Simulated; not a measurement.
# C4H6AlClO2: a spread of methods and bases

Aim: run C4H6AlClO2 under a spread of inputs, and see what each costs and gives.

Computed with an electronic-structure code, Gaussian basis. Level: the settings change from run to run.

### Step 1. The molecule

An earlier PBE0-D4 in a triple-zeta def2 set relaxation fixed the geometry.

SMILES `[CH3][Al-]1([Cl])[O]C=CC=[O+]1`, 14 atoms, charge 0, spin multiplicity 1.

Atoms are counted from 1 here; the program's logs count them from 0.

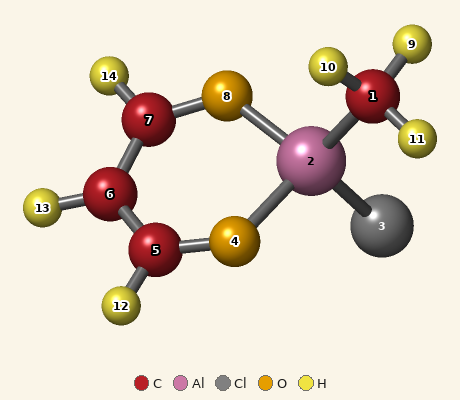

The geometry (carbon red, aluminium pink, chlorine grey, oxygen amber, hydrogen yellow); atoms are numbered from 1 in the order of the file.

As a file:

```mol
C4H6AlClO2
  3D, bonds by distance, orders not assigned

 14 14  0  0  0  0  0  0  0  0999 V2000
    0.4152   -2.4426   -0.6280 C   0  0
    0.6567   -0.7921    0.3513 Al  0  0
    2.0887   -0.6833    1.9140 Cl  0  0
    0.9727    0.6482   -0.7409 O   0  0
    0.3651    1.7583   -0.6813 C   0  0
   -0.7387    2.0358    0.1151 C   0  0
   -1.3213    1.0593    0.9130 C   0  0
   -0.9112   -0.1327    1.0397 O   0  0
    0.1173   -3.2575    0.0380 H   0  0
   -0.3519   -2.3522   -1.4026 H   0  0
    1.3434   -2.7518   -1.1170 H   0  0
    0.7527    2.5464   -1.3339 H   0  0
   -1.1781    3.0223    0.0829 H   0  0
   -2.2231    1.3128    1.4785 H   0  0
  1  2  8  0
  2  3  8  0
  2  4  8  0
  4  5  8  0
  5  6  8  0
  6  7  8  0
  7  8  8  0
  1  9  8  0
  1 10  8  0
  1 11  8  0
  5 12  8  0
  6 13  8  0
  7 14  8  0
  2  8  8  0
M  END
```

### Step 2. wB97/cc-pVTZ-DK

Set apart from the defaults: charge -1, multiplicity 2, high accuracy.

The input, in.yaml:

```yaml
crystal:
  periodic: [false, false, false]
  atoms:
    - {symbol: C, position_ang: [0.415171, -2.442574, -0.627961]}
    - {symbol: Al, position_ang: [0.656704, -0.792056, 0.351257]}
    - {symbol: Cl, position_ang: [2.088652, -0.683273, 1.913993]}
    - {symbol: O, position_ang: [0.972681, 0.648178, -0.740907]}
    - {symbol: C, position_ang: [0.365075, 1.758299, -0.681299]}
    - {symbol: C, position_ang: [-0.738712, 2.035796, 0.115121]}
    - {symbol: C, position_ang: [-1.321335, 1.059250, 0.912957]}
    - {symbol: O, position_ang: [-0.911166, -0.132723, 1.039729]}
    - {symbol: H, position_ang: [0.117305, -3.257537, 0.038032]}
    - {symbol: H, position_ang: [-0.351913, -2.352225, -1.402646]}
    - {symbol: H, position_ang: [1.343410, -2.751803, -1.117005]}
    - {symbol: H, position_ang: [0.752741, 2.546363, -1.333927]}
    - {symbol: H, position_ang: [-1.178147, 3.022309, 0.082851]}
    - {symbol: H, position_ang: [-2.223067, 1.312799, 1.478505]}
basis:
  gaussian: {orbitals: cc-pVTZ-DK}
total_charge: -1
magnetization: {spin_polarized: true, initial_magnetization: 1}
hamiltonian: {xc: {name: wB97}}
accuracy: high
```

On the command line:

```sh
$ dft run in.yaml --threads 2 --pin off --events-out ev --progress --plain --max-ram 32768MiB --backend cuda --devices 0, --max-vram 18GiB
```

What it wrote:

```text
Functional definition: wB97
  name "wB97"
  cite "Chai & Head-Gordon, J. Chem. Phys. 128, 084106 (2008) doi:10.1063/1.2834918"
  cite "Becke, J. Chem. Phys. 107, 8554 (1997) doi:10.1063/1.475007"
  parameter omega = 0.4/bohr
  parameter cx1 = 1.13116
  parameter cx2 = -2.74915
  parameter cx3 = 12.0900
  parameter cx4 = -5.71642
  parameter css1 = -2.55352
  parameter css2 = 11.8926
  parameter css3 = -26.9452
  parameter css4 = 17.0927
  parameter cos1 = 3.99051
  parameter cos2 = -17.0066
  parameter cos3 = 1.07292
  parameter cos4 = 8.88211
  # The coefficients of nought are those of the uniform gas.
  exchange = spin_sum(e_x_unif_sr(omega)*poly(b97_u_x, 1, cx1, cx2, cx3, cx4)) + exact_x_lr(omega)
  correlation = spin_sum(e_c_pw_same_spin*poly(b97_u_same, 1, css1, css2, css3, css4))
      + integral(e_c_pw_opposite_spin*poly(b97_u_opposite, 1, cos1, cos2, cos3, cos4))
5955 factors; integrals over basis functions are off by at most 7.1e-8 eV
1024 factors; integrals over basis functions are off by at most 2.1e-9 eV
mean field evaluation 1: about -27517.5953 eV, gradient 3.2e1 eV
mean field evaluation 2: about -27519.8489 eV, gradient 2.6e1 eV
mean field evaluation 4: about -27521.9798 eV, gradient 2.0e0 eV
mean field evaluation 8: about -27522.0094 eV, gradient 2.8e-1 eV
mean field evaluation 16: about -27522.0119 eV, gradient 3.1e-4 eV
mean field -27522.01185404 eV, -1011.4152805462 hartree, gradient 6.3e-8 eV, S^2 0.795380; 0 other end points of the search recorded, 0 dependent functions left out
reference -27522.01185270 eV, -1011.4152804971 hartree; 39, 38 occupied and 293, 294 virtual orbitals, 5955 factors
Total energy: -27522.01185270 eV, -1011.4152804971 hartree
Relativity: scalar
```

Run time: 18 s. Hardware: 1 × H100 (card shared with other runs) with 2 threads of AMD EPYC 7R13, shared host; peak host memory 1.9 GiB.

⟨S²⟩ 0.795.

### Step 3. wB97X-V/def2-mTZVP

This run has charge -1, multiplicity 2, atoms shaken by 0.15 Å.

The input, in.yaml:

```yaml
crystal:
  periodic: [false, false, false]
  atoms:
    - {symbol: C, position_ang: [0.325978, -2.355398, -0.617856]}
    - {symbol: Al, position_ang: [0.548328, -0.809455, 0.216860]}
    - {symbol: Cl, position_ang: [2.029935, -0.416636, 1.780933]}
    - {symbol: O, position_ang: [0.757492, 0.569171, -0.884952]}
    - {symbol: C, position_ang: [0.508895, 1.729100, -0.597444]}
    - {symbol: C, position_ang: [-0.931864, 2.233914, 0.107378]}
    - {symbol: C, position_ang: [-1.167041, 1.010653, 1.111952]}
    - {symbol: O, position_ang: [-1.219779, 0.237169, 1.032131]}
    - {symbol: H, position_ang: [0.288074, -3.033349, -0.000770]}
    - {symbol: H, position_ang: [-0.625298, -2.363768, -1.336486]}
    - {symbol: H, position_ang: [1.331160, -2.611522, -1.126052]}
    - {symbol: H, position_ang: [0.936526, 2.350345, -1.269278]}
    - {symbol: H, position_ang: [-0.986492, 3.337084, -0.018530]}
    - {symbol: H, position_ang: [-2.300249, 1.356147, 1.587379]}
basis:
  gaussian: {orbitals: def2-mTZVP}
total_charge: -1
magnetization: {spin_polarized: true, initial_magnetization: 1}
hamiltonian: {xc: {name: wB97X-V}}
output: {forces: true}
```

On the command line:

```sh
$ dft run in.yaml --threads 2 --pin off --events-out ev --progress --plain --max-ram 32768MiB --backend cpu
```

What it wrote (excerpt; [...] marks lines left out):

```text
Functional definition: wB97X-V
  name "wB97X-V"
  cite "Mardirossian & Head-Gordon, Phys. Chem. Chem. Phys. 16, 9904 (2014) doi:10.1039/C3CP54374A"
  cite "Becke, J. Chem. Phys. 107, 8554 (1997) doi:10.1063/1.475007"
  cite "Vydrov & Van Voorhis, J. Chem. Phys. 133, 244103 (2010) doi:10.1063/1.3521275"
[...]
      + integral(e_c_pw_opposite_spin*poly(b97_u_opposite, cos0, cos1)) + vv10(b, c)
1713 factors; integrals over basis functions are off by at most 1.1e-3 eV
478 factors; integrals over basis functions are off by at most 1.1e-5 eV
[...]
mean field -27430.16373869 eV, -1008.0399245642 hartree, gradient 8.9e-6 eV, S^2 0.764122; 2 other end points of the search recorded, 0 dependent functions left out
[...]
reference -27430.16373644 eV, -1008.0399244813 hartree; 39, 38 occupied and 147, 148 virtual orbitals, 1713 factors
Total energy: -27430.16373644 eV, -1008.0399244813 hartree
[...]
Atom 4 at     0.508895     1.729100    -0.597444 Å, force    -5.550790     8.681281     4.601288 eV/Å
Atom 5 at    -0.931864     2.233914     0.107378 Å, force     5.172571    -3.614258    -2.402175 eV/Å
Atom 6 at    -1.167041     1.010653     1.111952 Å, force     4.350795   178.626642    16.396718 eV/Å
Atom 7 at    -1.219779     0.237169     1.032131 Å, force    -5.187266  -178.364966   -18.559773 eV/Å
Atom 8 at     0.288074    -3.033349    -0.000770 Å, force    -1.154161    -7.741594     6.533247 eV/Å
Atom 9 at    -0.625298    -2.363768    -1.336486 Å, force     2.350088    -0.161152     1.318189 eV/Å
Atom 10 at     1.331160    -2.611522    -1.126052 Å, force    -1.610508     0.710065    -0.024752 eV/Å
Atom 11 at     0.936526     2.350345    -1.269278 Å, force     1.374226     3.082136    -2.288514 eV/Å
Atom 12 at    -0.986492     3.337084    -0.018530 Å, force    -0.028361    -0.580270     1.692854 eV/Å
Atom 13 at    -2.300249     1.356147     1.587379 Å, force    -1.490591     2.237395     2.341581 eV/Å
Dipole moment:     0.616194    -1.654886    -0.084140 e Å
```

Run time: 56 s. Hardware: 2 threads of AMD EPYC 7R13, shared host; peak memory 1.2 GiB.

Largest force 179.430 eV/Å, ⟨S²⟩ 0.764.

### Step 4. wB97M-V/def2-SVP

This run has unrestricted orbitals.

The input, in.yaml:

```yaml
crystal:
  periodic: [false, false, false]
  atoms:
    - {symbol: C, position_ang: [0.415171, -2.442574, -0.627961]}
    - {symbol: Al, position_ang: [0.656704, -0.792056, 0.351257]}
    - {symbol: Cl, position_ang: [2.088652, -0.683273, 1.913993]}
    - {symbol: O, position_ang: [0.972681, 0.648178, -0.740907]}
    - {symbol: C, position_ang: [0.365075, 1.758299, -0.681299]}
    - {symbol: C, position_ang: [-0.738712, 2.035796, 0.115121]}
    - {symbol: C, position_ang: [-1.321335, 1.059250, 0.912957]}
    - {symbol: O, position_ang: [-0.911166, -0.132723, 1.039729]}
    - {symbol: H, position_ang: [0.117305, -3.257537, 0.038032]}
    - {symbol: H, position_ang: [-0.351913, -2.352225, -1.402646]}
    - {symbol: H, position_ang: [1.343410, -2.751803, -1.117005]}
    - {symbol: H, position_ang: [0.752741, 2.546363, -1.333927]}
    - {symbol: H, position_ang: [-1.178147, 3.022309, 0.082851]}
    - {symbol: H, position_ang: [-2.223067, 1.312799, 1.478505]}
basis:
  gaussian: {orbitals: def2-SVP}
magnetization: {spin_polarized: true, initial_magnetization: 0}
hamiltonian: {xc: {name: wB97M-V}}
output: {forces: true}
```

Launched as before.

What it wrote (excerpt; [...] marks lines left out):

```text
Functional definition: wB97M-V
  name "wB97M-V"
  cite "Mardirossian & Head-Gordon, J. Chem. Phys. 144, 214110 (2016) doi:10.1063/1.4952647"
  cite "Becke, J. Chem. Phys. 107, 8554 (1997) doi:10.1063/1.475007"
  cite "Vydrov & Van Voorhis, J. Chem. Phys. 133, 244103 (2010) doi:10.1063/1.3521275"
  # Of w^i u^j: cxij and so on, Table III.
[...]
  gx(w, u) = 1 - cx + cx01*u + cx10*w
  gss(w, u) = css00 + css04*u^4 + css10*w + css20*w^2 + css43*w^4*u^3
  gos(w, u) = cos00 + cos10*w + (cos20 + cos21*u)*w^2 + (cos60 + cos61*u)*w^6
[...]
      + integral(e_c_pw_mod_opposite_spin*gos(b97_w_opposite, b97_u_opposite)) + vv10(b, c)
1467 factors; integrals over basis functions are off by at most 1.5e-3 eV
378 factors; integrals over basis functions are off by at most 8.1e-6 eV
[...]
Atom 4 at     0.365075     1.758299    -0.681299 Å, force     0.086498    -0.013704    -0.082448 eV/Å
Atom 5 at    -0.738712     2.035796     0.115121 Å, force    -0.050748     0.153616     0.013595 eV/Å
Atom 6 at    -1.321335     1.059250     0.912957 Å, force    -0.070000    -0.078984     0.059190 eV/Å
Atom 7 at    -0.911166    -0.132723     1.039729 Å, force    -0.115204    -0.069724     0.079073 eV/Å
Atom 8 at     0.117305    -3.257537     0.038032 Å, force    -0.075293    -0.194306     0.161333 eV/Å
Atom 9 at    -0.351913    -2.352225    -1.402646 Å, force    -0.186136     0.008571    -0.193810 eV/Å
Atom 10 at     1.343410    -2.751803    -1.117005 Å, force     0.223592    -0.071054    -0.120338 eV/Å
Atom 11 at     0.752741     2.546363    -1.333927 Å, force     0.105690     0.204688    -0.170334 eV/Å
Atom 12 at    -1.178147     3.022309     0.082851 Å, force    -0.122833     0.274581    -0.009544 eV/Å
Atom 13 at    -2.223067     1.312799     1.478505 Å, force    -0.233708     0.064122     0.152893 eV/Å
Dipole moment:    -0.652230     0.748409    -0.361841 e Å
```

Run time: 24 s. Hardware: 2 threads of AMD EPYC 7R13, shared host; peak memory 1 GiB.

Largest force 0.641 eV/Å, dipole 5.08 D, ⟨S²⟩ 0.000.

### Step 5. PBE0/STO-3G

Set apart from the defaults: multiplicity 3, restricted open-shell orbitals, atoms shaken by 0.15 Å.

The input, in.yaml:

```yaml
crystal:
  periodic: [false, false, false]
  atoms:
    - {symbol: C, position_ang: [0.158597, -2.454247, -0.535196]}
    - {symbol: Al, position_ang: [0.832855, -1.022071, 0.380721]}
    - {symbol: Cl, position_ang: [2.253183, -0.683276, 1.912570]}
    - {symbol: O, position_ang: [0.932979, 0.645576, -0.694691]}
    - {symbol: C, position_ang: [0.251318, 1.857199, -0.652243]}
    - {symbol: C, position_ang: [-0.415962, 2.476707, 0.221595]}
    - {symbol: C, position_ang: [-1.506332, 0.807328, 0.885676]}
    - {symbol: O, position_ang: [-1.081710, -0.170052, 0.880353]}
    - {symbol: H, position_ang: [0.232343, -3.303246, 0.246622]}
    - {symbol: H, position_ang: [-0.336978, -2.571800, -1.295564]}
    - {symbol: H, position_ang: [1.468609, -2.811765, -1.322801]}
    - {symbol: H, position_ang: [0.883274, 2.203928, -1.429904]}
    - {symbol: H, position_ang: [-1.410693, 2.897143, 0.031117]}
    - {symbol: H, position_ang: [-2.163253, 1.423456, 1.712475]}
basis:
  gaussian: {orbitals: STO-3G}
magnetization: {spin_polarized: false, initial_magnetization: 2}
hamiltonian: {xc: {name: PBE0}}
output: {forces: true}
```

The command is unchanged.

What it wrote (excerpt; [...] marks lines left out):

```text
Functional definition: PBE0
  name "PBE0"
  cite "Adamo & Barone, J. Chem. Phys. 110, 6158 (1999) doi:10.1063/1.478522"
  cite "Perdew, Burke & Ernzerhof, Phys. Rev. Lett. 77, 3865 (1996) doi:10.1103/PhysRevLett.77.3865"
  parent pbe
[...]
709 factors; integrals over basis functions are off by at most 3.7e-5 eV
[...]
mean field -27110.17161466 eV, -996.2804309044 hartree, gradient 3.7e-5 eV, S^2 2.000000; 4 other end points of the search recorded, 0 dependent functions left out
[...]
reference -27110.17163682 eV, -996.2804317187 hartree; 39, 37 occupied and 15, 17 virtual orbitals, 709 factors
Total energy: -27110.17163682 eV, -996.2804317187 hartree
Atom 0 at     0.158597    -2.454247    -0.535196 Å, force    14.160367    -2.941954     8.343759 eV/Å
Atom 1 at     0.832855    -1.022071     0.380721 Å, force    -1.637244     6.312308    -1.524716 eV/Å
[...]
Atom 4 at     0.251318     1.857199    -0.652243 Å, force     6.355087    -6.645501    -3.276058 eV/Å
Atom 5 at    -0.415962     2.476707     0.221595 Å, force    -5.656710     2.080712     4.773381 eV/Å
Atom 6 at    -1.506332     0.807328     0.885676 Å, force   -15.273241    28.337906    -0.597381 eV/Å
Atom 7 at    -1.081710    -0.170052     0.880353 Å, force    14.267220   -27.345824     1.193272 eV/Å
Atom 8 at     0.232343    -3.303246     0.246622 Å, force    -1.064456     0.858751    -2.090469 eV/Å
Atom 9 at    -0.336978    -2.571800    -1.295564 Å, force    -7.899913    -1.209504    -9.313629 eV/Å
Atom 10 at     1.468609    -2.811765    -1.322801 Å, force    -4.656386     1.460391     3.326371 eV/Å
Atom 11 at     0.883274     2.203928    -1.429904 Å, force    -0.067702     2.940054    -2.355690 eV/Å
Atom 12 at    -1.410693     2.897143     0.031117 Å, force     0.440445     1.288402     0.370403 eV/Å
Atom 13 at    -2.163253     1.423456     1.712475 Å, force     1.934114    -1.275526    -0.517504 eV/Å
Dipole moment:    -0.498698    -0.358230    -0.189079 e Å
```

Wall time 4.5 s (2 threads of AMD EPYC 7R13, shared host).

Largest force 32.197 eV/Å, dipole 3.09 D.

### Step 6. CCSD(T)/def2-mTZVP

Options: a point charge of 1.00 e beside it.

The input, in.yaml:

```yaml
crystal:
  periodic: [false, false, false]
  atoms:
    - {symbol: C, position_ang: [0.415171, -2.442574, -0.627961]}
    - {symbol: Al, position_ang: [0.656704, -0.792056, 0.351257]}
    - {symbol: Cl, position_ang: [2.088652, -0.683273, 1.913993]}
    - {symbol: O, position_ang: [0.972681, 0.648178, -0.740907]}
    - {symbol: C, position_ang: [0.365075, 1.758299, -0.681299]}
    - {symbol: C, position_ang: [-0.738712, 2.035796, 0.115121]}
    - {symbol: C, position_ang: [-1.321335, 1.059250, 0.912957]}
    - {symbol: O, position_ang: [-0.911166, -0.132723, 1.039729]}
    - {symbol: H, position_ang: [0.117305, -3.257537, 0.038032]}
    - {symbol: H, position_ang: [-0.351913, -2.352225, -1.402646]}
    - {symbol: H, position_ang: [1.343410, -2.751803, -1.117005]}
    - {symbol: H, position_ang: [0.752741, 2.546363, -1.333927]}
    - {symbol: H, position_ang: [-1.178147, 3.022309, 0.082851]}
    - {symbol: H, position_ang: [-2.223067, 1.312799, 1.478505]}
basis:
  gaussian: {orbitals: def2-mTZVP, point_charges: [{charge: 1.00, position_ang: [4.996, -0.299, -0.606]}]}
hamiltonian: {xc: {name: HF}}
correlation: {method: ccsd_t}
```

On the command line:

```sh
$ dft run in.yaml --threads 2 --pin off --events-out ev --progress --plain --max-ram 32768MiB --backend cuda --devices 0, --max-vram 18GiB
```

What it wrote (excerpt; [...] marks lines left out):

```text
Functional definition: HF
  name "HF"
  cite "Fock, Z. Phys. 61, 126 (1930) doi:10.1007/BF01340294"
  parent pbe
[...]
1717 factors; integrals over basis functions are off by at most 1.0e-3 eV
[...]
mean field -27385.91709984 eV, -1006.4138905777 hartree, gradient 1.1e-6 eV, S^2 0.000000; 0 other end points of the search recorded, 0 dependent functions left out
16 core orbitals not correlated: weight in the atoms' cores, before any rotation towards them, 1.000 or more for the frozen orbitals, at most 0.000 for the correlated occupied ones
reference -27385.91709984 eV, -1006.4138905777 hartree; 22, 22 occupied and 148, 148 virtual orbitals, 1717 factors
second order -30.01864778 eV of doubles, -0.00000000 eV of singles
cycle   1  -30.19636132 eV  change   -1.8e-1 eV  update   1.5e-1
[...]
cycle  10  -31.25091505 eV  change    2.5e-5 eV  update   4.8e-5
perturbative correction -1.21086099 eV, -0.0444983206 hartree
Total energy: -27418.37887588 eV, -1007.6068388440 hartree
```

It took 3.9 s on 1 × H100 (card shared with other runs) with 2 threads of AMD EPYC 7R13, shared host; peak host memory 0.8 GiB.

T1 0.017.

### Step 7. LC-wPBE/cc-pVTZ

This run has finite nuclei, high accuracy.

in.yaml: that of step 6 with these lines changed.

```diff
@@ -18,4 +18,4 @@
 basis:
-  gaussian: {orbitals: def2-mTZVP, point_charges: [{charge: 1.00, position_ang: [4.996, -0.299, -0.606]}]}
-hamiltonian: {xc: {name: HF}}
-correlation: {method: ccsd_t}
+  gaussian: {orbitals: cc-pVTZ, nuclear_model: gaussian}
+hamiltonian: {xc: {name: LC-wPBE}}
+accuracy: high
```

Launched as before.

What it wrote (excerpt; [...] marks lines left out):

```text
Functional definition: LC-wPBE
  name "LC-wPBE"
  cite "Vydrov & Scuseria, J. Chem. Phys. 125, 234109 (2006) doi:10.1063/1.2409292"
  cite "Heyd & Scuseria, J. Chem. Phys. 120, 7274 (2004) doi:10.1063/1.1668634"
  cite "Ernzerhof & Perdew, J. Chem. Phys. 109, 3313 (1998) doi:10.1063/1.476928"
  cite "Perdew, Burke & Ernzerhof, Phys. Rev. Lett. 77, 3865 (1996) doi:10.1103/PhysRevLett.77.3865"
  parent pbe
[...]
5959 factors; integrals over basis functions are off by at most 6.8e-8 eV
1025 factors; integrals over basis functions are off by at most 2.4e-9 eV
[...]
mean field -27456.57764930 eV, -1009.0106178750 hartree, gradient 4.2e-8 eV, S^2 0.000000; 0 other end points of the search recorded, 0 dependent functions left out
reference -27456.57764930 eV, -1009.0106178750 hartree; 38, 38 occupied and 294, 294 virtual orbitals, 5959 factors
Total energy: -27456.57764930 eV, -1009.0106178750 hartree
```

Run time: 9.5 s. Hardware: 1 × H100 (card shared with other runs) with 2 threads of AMD EPYC 7R13, shared host; peak host memory 1.4 GiB.

### Step 8. BHLYP/ANO-RCC-VTZP

in.yaml: that of step 7 with these lines changed.

```diff
@@ -18,4 +18,3 @@
 basis:
-  gaussian: {orbitals: cc-pVTZ, nuclear_model: gaussian}
-hamiltonian: {xc: {name: LC-wPBE}}
-accuracy: high
+  gaussian: {orbitals: ANO-RCC-VTZP}
+hamiltonian: {xc: {name: BHLYP}}
```

Same command.

What it wrote:

```text
Functional definition: BHLYP
  name "BHLYP"
  cite "Becke, J. Chem. Phys. 98, 1372 (1993) doi:10.1063/1.464304"
  cite "Becke, Phys. Rev. A 38, 3098 (1988) doi:10.1103/PhysRevA.38.3098"
  cite "Lee, Yang & Parr, Phys. Rev. B 37, 785 (1988) doi:10.1103/PhysRevB.37.785"
  parameter a = 0.5
  exchange = (1 - a)*b88_x + a*exact_x
  correlation = lyp_c
2695 factors; their error is unknown
mean field evaluation 1: about -27510.3227 eV, gradient 6.7e1 eV
mean field evaluation 2: about -27511.1843 eV, gradient 6.5e1 eV
mean field evaluation 4: about -27519.0176 eV, gradient 3.1e0 eV
mean field evaluation 8: about -27519.0397 eV, gradient 2.9e-2 eV
mean field evaluation 16: about -27519.1561 eV, gradient 8.4e-5 eV
mean field -27519.15610443 eV, -1011.3103336840 hartree, gradient 8.4e-5 eV, S^2 0.000000; 0 other end points of the search recorded, 0 dependent functions left out
reference -27519.15635444 eV, -1011.3103428715 hartree; 38, 38 occupied and 294, 294 virtual orbitals, 2695 factors
Total energy: -27519.15635444 eV, -1011.3103428715 hartree
Relativity: scalar
```

It took 6 s on 1 × H100 (card shared with other runs) with 2 threads of AMD EPYC 7R13, shared host; peak host memory 1.1 GiB.

[end of part 1 of 2]
